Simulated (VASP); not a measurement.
# Which magnetic order does EuO take?, part 2 of 3

Is EuO a ferromagnet or an antiferromagnet at this level? The start is a cell from a database of measured crystal structures.

VASP 6.6.1, plane waves and PAW; the level of theory is named at each step.

So far, largest spin moment in the PAW sphere (μB): step 2 (magnetic order, 2 atoms, start order ferro) 6.72.

### 3. Magnetic order, 4 atoms, start order antiferro q=(0,1/2,1/2)

This step: PBE, DFT+U (Eu f 6 eV), spin-polarised, from moments of both signs; plane waves and PAW (Eu, O) (VASP 6.6.1).

System of this step: EuO. Symmetry: Fm-3m, No. 225, cubic system. Conventional cell: a = 5.144 Å, b = 5.144 Å, c = 5.144 Å, α = 90.00°, β = 90.00°, γ = 90.00°. Nearest to Eu lie 6 O at 2.57 Å. Nearest to O lie 6 Eu at 2.57 Å. Farther neighbours and most contacts between anions are not listed.

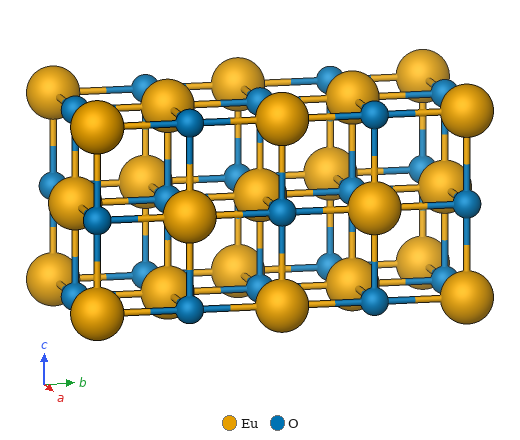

The cell of this step (europium orange, oxygen blue). 1×2×1 conventional cells are drawn. Some periodic images of atoms are drawn too.

File INCAR:

```
SYSTEM = EuO
PREC = Accurate
ENCUT = 480
EDIFF = 1E-06
NELM = 150
ISMEAR = -1
SIGMA = 0.1
LREAL = .FALSE.
ALGO = Normal
GGA = PE
NBANDS = 31
ISPIN = 2
MAGMOM = 7 -7 0 0
LDAU = .TRUE.
LDAUTYPE = 2
LDAUL = 3 -1
LDAUU = 6 0
LDAUJ = 0 0
LDAUPRINT = 1
LASPH = .TRUE.
LMAXMIX = 6
AMIX = 0.2
BMIX = 1E-04
AMIX_MAG = 0.8
BMIX_MAG = 1E-04
LORBIT = 11
LWAVE = .FALSE.
LCHARG = .TRUE.
KPAR = 4
```

File POSCAR:

```
EuO
1.0
    0.0000000000      2.5719500000      2.5719500000
    5.1439000000      0.0000000000      5.1439000000
    5.1439000000      2.5719500000      2.5719500000
Eu O
2 2
Direct
    0.0000000000      0.0000000000      0.0000000000
    0.0000000000      0.5000000000      0.0000000000
    0.5000000000      0.0000000000      0.5000000000
    0.5000000000      0.5000000000      0.5000000000
```

File KPOINTS:

```
Automatic mesh
0
Gamma
10 5 10
0 0 0
```

Potentials, in the order of the species: Eu and O (PBE family, release 64).

Started as:

```sh
$ mpirun -np 4 vasp_std
```

What it wrote:

```text
[banner, memory and clock lines left out]
running    4 mpi-ranks, on    1 nodes
 distrk:  each k-point on    1 cores,    4 groups
 distr:  one band on    1 cores,    1 groups

 POSCAR found type information on POSCAR EuO
 POSCAR found :  2 types and       4 ions
 LDA part: xc-table for (Slater+PW92), standard interpolation
 POSCAR, INCAR and KPOINTS ok, starting setup
 FFT: planning ... GRIDC
 FFT: planning ... GRID_SOFT
 FFT: planning ... GRID
 WAVECAR not read
 entering main loop
       N       E                     dE             d eps       ncg     rms          rms(c)
DAV:   1     0.405342548454E+03    0.40534E+03   -0.16107E+04 10755   0.628E+03
DAV:   2     0.667389162403E+02   -0.33860E+03   -0.30024E+03 11541   0.546E+02
DAV:   3    -0.212775025528E+02   -0.88016E+02   -0.85659E+02 13694   0.330E+02
DAV:   4    -0.310560364013E+02   -0.97785E+01   -0.97050E+01 14987   0.986E+01
DAV:   5    -0.326731561608E+02   -0.16171E+01   -0.16129E+01 15416   0.343E+01    0.458E+01
DAV:   6    -0.422929752846E+02   -0.96198E+01   -0.10241E+01 14902   0.431E+01    0.339E+01
DAV:   7    -0.423484703916E+02   -0.55495E-01   -0.38289E+00 15120   0.259E+01    0.243E+01
DAV:   8    -0.422228248377E+02    0.12565E+00   -0.82864E-01 15232   0.201E+01    0.196E+01
DAV:   9    -0.421966685765E+02    0.26156E-01   -0.22045E-01 14049   0.981E+00    0.143E+01
DAV:  10    -0.422061908525E+02   -0.95223E-02   -0.19172E-01 13749   0.100E+01    0.924E+00
DAV:  11    -0.422121383882E+02   -0.59475E-02   -0.63105E-02 13102   0.478E+00    0.369E+00
DAV:  12    -0.422103337769E+02    0.18046E-02   -0.34318E-02 14006   0.427E+00    0.131E+00
DAV:  13    -0.422112413220E+02   -0.90755E-03   -0.11476E-02 11777   0.828E-01    0.511E-01
DAV:  14    -0.422115839561E+02   -0.34263E-03   -0.45436E-03 14578   0.700E-01    0.487E-01
DAV:  15    -0.422116742559E+02   -0.90300E-04   -0.93538E-04 12281   0.226E-01    0.460E-01
DAV:  16    -0.422117237828E+02   -0.49527E-04   -0.38226E-04 14654   0.185E-01    0.271E-01
DAV:  17    -0.422117313783E+02   -0.75955E-05   -0.81636E-05 13166   0.128E-01    0.868E-02
DAV:  18    -0.422117384570E+02   -0.70788E-05   -0.53280E-05 14891   0.111E-01    0.846E-02
DAV:  19    -0.422117407729E+02   -0.23159E-05   -0.24471E-05 10640   0.302E-02    0.733E-02
DAV:  20    -0.422117418022E+02   -0.10293E-05   -0.93895E-06  9918   0.336E-02    0.107E-01
DAV:  21    -0.422117415284E+02    0.27388E-06   -0.11003E-06  6251   0.250E-02
   1 F= -.42211742E+02 E0= -.42207804E+02  d E =-.787581E-02  mag=     0.0000
```

The job ended after 1.9 min (4 MPI ranks of Intel Xeon 6975P-C (Granite Rapids), shared host; peak memory 1.6 GiB; 7.6 min of CPU time).

Parts of OUTCAR (step 3):

```text
  LATTYP: Found a simple tetragonal cell.
 ALAT       =     3.6372865717
 C/A-ratio  =     1.4142135624

 Subroutine GETGRP returns: Found 16 space group operations
 (whereof 16 operations were pure point group operations)

The static configuration has the point symmetry D_4h.

 Found     63 irreducible k-points:

   k-points           NKPTS =     63   k-points in BZ     NKDIM =     63   number of bands    NBANDS=     31

   dimension x,y,z NGX =    28 NGY =   54 NGZ =   48
   dimension x,y,z NGXF=    56 NGYF=  108 NGZF=   96

   ENCUT  =  480.0 eV  35.28 Ry    5.94 a.u.   6.50 13.00 11.25*2*pi/ulx,y,z

   NELECT =      46.0000    total number of electrons

atom =   1  type =  1  l = 3

 onsite density matrix

spin component  1

  0.9761 -0.0000 -0.0013 -0.0000  0.0000  0.0000 -0.0000
 -0.0000  0.9646 -0.0000  0.0000  0.0000  0.0000  0.0000
 -0.0013 -0.0000  0.9737  0.0000  0.0000  0.0000 -0.0000
 -0.0000  0.0000  0.0000  0.9739  0.0000 -0.0015  0.0000
  0.0000  0.0000  0.0000  0.0000  0.9764 -0.0000  0.0001
  0.0000  0.0000  0.0000 -0.0015 -0.0000  0.9759  0.0000
 -0.0000  0.0000 -0.0000  0.0000  0.0001  0.0000  0.9764

spin component  2

  0.0034 -0.0000  0.0016 -0.0000  0.0000 -0.0000 -0.0000
 -0.0000  0.0003  0.0000 -0.0000 -0.0000 -0.0000 -0.0000
  0.0016  0.0000  0.0026 -0.0000  0.0000 -0.0000 -0.0000
 -0.0000 -0.0000 -0.0000  0.0046 -0.0000 -0.0000 -0.0000
  0.0000 -0.0000  0.0000 -0.0000  0.0026  0.0000 -0.0015
 -0.0000 -0.0000 -0.0000 -0.0000  0.0000  0.0014 -0.0000
 -0.0000 -0.0000 -0.0000 -0.0000 -0.0015 -0.0000  0.0034

 occupancies and eigenvectors

  o =  0.0003  v =  0.0000  0.0000  0.0000  0.0000  0.0000  0.0000  0.0000 -0.0000 -1.0000  0.0000 -0.0000 -0.0000 -0.0000 -0.0000      0.0000  0.0000  0.0000  0.0000  0.0000  0.0000  0.0000  0.0000  0.0000  0.0000  0.0000  0.0000  0.0000  0.0000
  o =  0.0014  v =  0.0000  0.0000  0.0000  0.0000  0.0000  0.0000  0.0000 -0.6047  0.0000  0.7964  0.0000  0.0000  0.0000  0.0000      0.0000  0.0000  0.0000  0.0000  0.0000  0.0000  0.0000  0.0000  0.0000  0.0000  0.0000  0.0000  0.0000  0.0000
  o =  0.0014  v =  0.0000  0.0000  0.0000  0.0000  0.0000  0.0000  0.0000 -0.0000  0.0000  0.0000 -0.0096  0.0000 -1.0000  0.0000      0.0000  0.0000  0.0000  0.0000  0.0000  0.0000  0.0000  0.0000  0.0000  0.0000  0.0000  0.0000  0.0000  0.0000
  o =  0.0015  v =  0.0000  0.0000  0.0000  0.0000  0.0000  0.0000  0.0000 -0.0000  0.0000  0.0000 -0.0000 -0.7906 -0.0000 -0.6124      0.0000  0.0000  0.0000  0.0000  0.0000  0.0000  0.0000  0.0000  0.0000  0.0000  0.0000  0.0000  0.0000  0.0000
  o =  0.0046  v =  0.0000  0.0000  0.0000  0.0000  0.0000  0.0000  0.0000 -0.0000 -0.0000 -0.0000  0.0000  0.6124 -0.0000 -0.7906      0.0000  0.0000  0.0000  0.0000  0.0000  0.0000  0.0000  0.0000  0.0000  0.0000  0.0000  0.0000  0.0000  0.0000
  o =  0.0046  v =  0.0000  0.0000  0.0000  0.0000  0.0000  0.0000  0.0000  0.7964  0.0000  0.6047 -0.0000  0.0000 -0.0000 -0.0000      0.0000  0.0000  0.0000  0.0000  0.0000  0.0000  0.0000  0.0000  0.0000  0.0000  0.0000  0.0000  0.0000  0.0000
  o =  0.0046  v =  0.0000  0.0000  0.0000  0.0000  0.0000  0.0000  0.0000 -0.0000  0.0000 -0.0000 -1.0000  0.0000  0.0096 -0.0000      0.0000  0.0000  0.0000  0.0000  0.0000  0.0000  0.0000  0.0000  0.0000  0.0000  0.0000  0.0000  0.0000  0.0000
  o =  0.9646  v =  0.0000  1.0000  0.0000 -0.0000  0.0000 -0.0000 -0.0000  0.0000  0.0000  0.0000  0.0000  0.0000  0.0000  0.0000      0.0000  0.0000  0.0000  0.0000  0.0000  0.0000  0.0000  0.0000  0.0000  0.0000  0.0000  0.0000  0.0000  0.0000
  o =  0.9731  v =  0.4043  0.0000  0.9146  0.0000 -0.0000 -0.0000  0.0000  0.0000  0.0000  0.0000  0.0000  0.0000  0.0000  0.0000      0.0000  0.0000  0.0000  0.0000  0.0000  0.0000  0.0000  0.0000  0.0000  0.0000  0.0000  0.0000  0.0000  0.0000
  o =  0.9731  v =  0.0000 -0.0000  0.0000 -0.8797  0.0000 -0.4755  0.0000  0.0000  0.0000  0.0000  0.0000  0.0000  0.0000  0.0000      0.0000  0.0000  0.0000  0.0000  0.0000  0.0000  0.0000  0.0000  0.0000  0.0000  0.0000  0.0000  0.0000  0.0000
  o =  0.9763  v =  0.0000 -0.0000  0.0000  0.0000  0.6124 -0.0000 -0.7906  0.0000  0.0000  0.0000  0.0000  0.0000  0.0000  0.0000      0.0000  0.0000  0.0000  0.0000  0.0000  0.0000  0.0000  0.0000  0.0000  0.0000  0.0000  0.0000  0.0000  0.0000
  o =  0.9765  v =  0.0000 -0.0000  0.0000 -0.0000 -0.7906 -0.0000 -0.6124  0.0000  0.0000  0.0000  0.0000  0.0000  0.0000  0.0000      0.0000  0.0000  0.0000  0.0000  0.0000  0.0000  0.0000  0.0000  0.0000  0.0000  0.0000  0.0000  0.0000  0.0000
  o =  0.9767  v =  0.0000  0.0000 -0.0000  0.4755 -0.0000 -0.8797  0.0000  0.0000  0.0000  0.0000  0.0000  0.0000  0.0000  0.0000      0.0000  0.0000  0.0000  0.0000  0.0000  0.0000  0.0000  0.0000  0.0000  0.0000  0.0000  0.0000  0.0000  0.0000
  o =  0.9767  v = -0.9146  0.0000  0.4043  0.0000 -0.0000 -0.0000  0.0000  0.0000  0.0000  0.0000  0.0000  0.0000  0.0000  0.0000      0.0000  0.0000  0.0000  0.0000  0.0000  0.0000  0.0000  0.0000  0.0000  0.0000  0.0000  0.0000  0.0000  0.0000

atom =   2  type =  1  l = 3

 onsite density matrix

spin component  1

  0.0034 -0.0000  0.0016  0.0000 -0.0000 -0.0000 -0.0000
 -0.0000  0.0003  0.0000 -0.0000 -0.0000  0.0000  0.0000
  0.0016  0.0000  0.0026 -0.0000  0.0000  0.0000 -0.0000
  0.0000 -0.0000 -0.0000  0.0046 -0.0000 -0.0000 -0.0000
[...]
o =  0.0046  v =  0.7964 -0.0000  0.6047 -0.0001  0.0000  0.0000 -0.0000  0.0000  0.0000  0.0000  0.0000  0.0000  0.0000  0.0000      0.0000  0.0000  0.0000  0.0000  0.0000  0.0000  0.0000  0.0000  0.0000  0.0000  0.0000  0.0000  0.0000  0.0000
  o =  0.0046  v =  0.0000 -0.0000  0.0000  1.0000 -0.0000 -0.0096  0.0000  0.0000  0.0000  0.0000  0.0000  0.0000  0.0000  0.0000      0.0000  0.0000  0.0000  0.0000  0.0000  0.0000  0.0000  0.0000  0.0000  0.0000  0.0000  0.0000  0.0000  0.0000
  o =  0.9646  v =  0.0000  0.0000  0.0000  0.0000  0.0000  0.0000  0.0000  0.0000 -1.0000 -0.0000  0.0000  0.0000  0.0000 -0.0000      0.0000  0.0000  0.0000  0.0000  0.0000  0.0000  0.0000  0.0000  0.0000  0.0000  0.0000  0.0000  0.0000  0.0000
  o =  0.9731  v =  0.0000  0.0000  0.0000  0.0000  0.0000  0.0000  0.0000 -0.4043  0.0000 -0.9146  0.0000  0.0000 -0.0000 -0.0000      0.0000  0.0000  0.0000  0.0000  0.0000  0.0000  0.0000  0.0000  0.0000  0.0000  0.0000  0.0000  0.0000  0.0000
  o =  0.9731  v =  0.0000  0.0000  0.0000  0.0000  0.0000  0.0000  0.0000  0.0000 -0.0000 -0.0000 -0.8797  0.0000 -0.4755  0.0000      0.0000  0.0000  0.0000  0.0000  0.0000  0.0000  0.0000  0.0000  0.0000  0.0000  0.0000  0.0000  0.0000  0.0000
  o =  0.9763  v =  0.0000  0.0000  0.0000  0.0000  0.0000  0.0000  0.0000  0.0000  0.0000  0.0000 -0.0000  0.6124  0.0000 -0.7906      0.0000  0.0000  0.0000  0.0000  0.0000  0.0000  0.0000  0.0000  0.0000  0.0000  0.0000  0.0000  0.0000  0.0000
  o =  0.9765  v =  0.0000  0.0000  0.0000  0.0000  0.0000  0.0000  0.0000  0.0000  0.0000  0.0000  0.0000 -0.7906 -0.0000 -0.6124      0.0000  0.0000  0.0000  0.0000  0.0000  0.0000  0.0000  0.0000  0.0000  0.0000  0.0000  0.0000  0.0000  0.0000
  o =  0.9767  v =  0.0000  0.0000  0.0000  0.0000  0.0000  0.0000  0.0000  0.0000  0.0000  0.0000  0.4755  0.0000 -0.8797  0.0000      0.0000  0.0000  0.0000  0.0000  0.0000  0.0000  0.0000  0.0000  0.0000  0.0000  0.0000  0.0000  0.0000  0.0000
  o =  0.9767  v =  0.0000  0.0000  0.0000  0.0000  0.0000  0.0000  0.0000 -0.9146 -0.0000  0.4043 -0.0000 -0.0000  0.0000  0.0000      0.0000  0.0000  0.0000  0.0000  0.0000  0.0000  0.0000  0.0000  0.0000  0.0000  0.0000  0.0000  0.0000  0.0000

 E-fermi :   3.9857

 spin component 1
 k-point     1 :       0.0000    0.0000    0.0000
  band No.  band energies     occupation
    ...
     19       3.2167      0.99954
     20       3.2167      0.99954
     21       3.4180      0.99659
     22       3.5935      0.98057
     23       3.5935      0.98057
     24       4.0117      0.43530
     25       4.9378      0.00007
     26       7.0325      0.00000
     27       7.0325      0.00000
     28       7.1346      0.00000
    ...

 k-point     2 :       0.1000    0.0000    0.0000
  band No.  band energies     occupation
    ...
     19       3.1808      0.99968
     20       3.2061      0.99959
     21       3.3617      0.99805
     22       3.4447      0.99555
     23       3.5314      0.98946
     24       4.4251      0.01220
     25       5.4474      0.00000
     26       6.9775      0.00000
     27       7.2382      0.00000
     28       7.3175      0.00000
    ...

 k-point     3 :       0.2000    0.0000    0.0000
  band No.  band energies     occupation
    ...
     19       3.1203      0.99983
     20       3.1822      0.99968
     21       3.2609      0.99929
     22       3.2945      0.99901
     23       3.4022      0.99708
     24       5.3378      0.00000
     25       6.6023      0.00000
     26       6.9472      0.00000
     27       7.8069      0.00000
     28       7.8931      0.00000
    ...

 k-point     4 :       0.3000    0.0000    0.0000
  band No.  band energies     occupation
    ...
     19       3.0904      0.99987
     20       3.1573      0.99975
     21       3.1841      0.99967
     22       3.2177      0.99954
     23       3.2892      0.99906
     24       6.5028      0.00000
     25       7.0333      0.00000
     26       8.0523      0.00000
     27       8.5537      0.00000
     28       8.5838      0.00000
    ...

  Total        0.6529512      0.5348051      0.5348051      0.0000000      0.0000000     -0.0000000
  in kB       15.3724734     12.5909513     12.5909513      0.0000000      0.0000000     -0.0000000
  external PRESSURE =      13.5181253 kB  Pullay stress =       0.0000000 kB

  energy-cutoff  :      480.00
  volume of cell :       68.05
      direct lattice vectors                 reciprocal lattice vectors
     0.000000000  2.571950000  2.571950000    -0.194405023  0.194405023  0.194405023
     5.143900000  0.000000000  5.143900000     0.000000000 -0.194405023  0.194405023
     5.143900000  2.571950000  2.571950000     0.194405023  0.194405023 -0.194405023

 POSITION                                       TOTAL-FORCE (eV/Angst)
 -----------------------------------------------------------------------------------
      0.00000      0.00000      0.00000        -0.000000     -0.000000      0.000000
      2.57195      0.00000      2.57195         0.000000     -0.000000     -0.000000
      2.57195      2.57195      2.57195        -0.000000     -0.000000      0.000000
      5.14390      2.57195      5.14390         0.000000      0.000000     -0.000000
 -----------------------------------------------------------------------------------
    total drift:                                0.000000      0.000000      0.000000

  FREE ENERGIE OF THE ION-ELECTRON SYSTEM (eV)
  ---------------------------------------------------
  free  energy   TOTEN  =       -42.2117415284 eV

  energy  without entropy=      -42.2038657221  energy(sigma->0) =      -42.20780363

 total charge
# of ion       s       p       d       f       tot
--------------------------------------------------
    1        2.033   5.804   0.296   6.826  14.960
    2        2.033   5.804   0.296   6.826  14.960
    3        1.559   3.408   0.000   0.000   4.968
    4        1.559   3.408   0.000   0.000   4.968
--------------------------------------------------
tot          7.184  18.426   0.593  13.653  39.855

 magnetization (x)
# of ion       s       p       d       f       tot
--------------------------------------------------
    1       -0.015  -0.117   0.040   6.792   6.699
    2        0.015   0.117  -0.040  -6.792  -6.699
    3        0.002   0.030   0.000   0.000   0.032
    4       -0.002  -0.030   0.000   0.000  -0.032
--------------------------------------------------
tot          0.000   0.000   0.000   0.000   0.000

[... 6 further parts left out ...]
```

The magnetic state follows from one typed start and may not be the lowest. The gap is read on the k-mesh alone, so it is an upper bound where the band edges lie off the mesh.

Numbers from this step:

```yaml
electronic_cycles: 21
electrons: 46
free_energy_toten: -42.21 eV
energy_at_zero_smearing: -42.21 eV
fermi_energy: 3.986 eV
metallic: no
gap_on_the_k_mesh: 0.4182 eV
least_direct_gap_on_the_k_mesh: 0.4182 eV
```

Spin moment in the PAW sphere by atom:

```
atom  spin moment in the PAW sphere (μB)
 Eu1                                6.70
 Eu2                               -6.70
  O3                                0.03
  O4                               -0.03
```

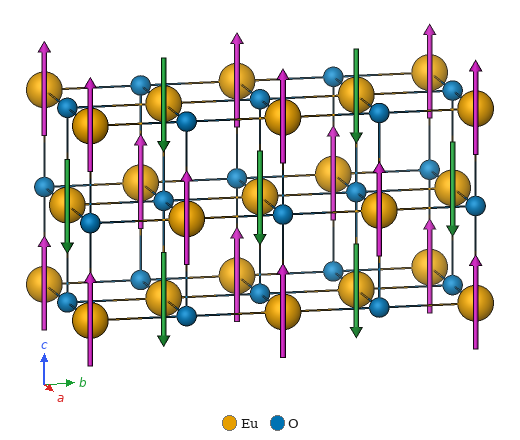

Spin moment in the PAW sphere as arrows, the longest 6.70 μB. Up and down stand for the sign. Arrows give size and sign along the axis of quantisation, drawn up and down the page. The two directions have two colours. 1×2×1 conventional cells are drawn. Some periodic images of atoms are drawn too.

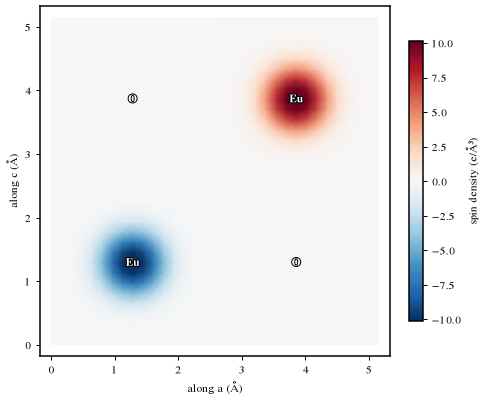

Spin density in the ac plane of the conventional cell at fractional y = 0.000, with atoms of Eu and O within 0.2 Å of it. The map starts off the cell's origin, so that atoms lie inside it.

(Part 2 of 3 ends here.)

[Lines on the potential files, build, host, timing and source positions are cut from VASP's logs without a mark.]

[Logs are printed without paths, hosts, clocks, repeated set-up lines and the standing remarks that a program may print on its own settings, such as how far it seeks lower states.]

[Hosts, paths, dates, database ids (printed as entryN), source tags and the programs' standing remarks are cut or masked in the printed files.]

[Runs that stopped without an error message from VASP are left out.]

[In band tables of VASP the shares of atoms and orbitals are scaled to a sum of 1 inside the atoms' spheres.]
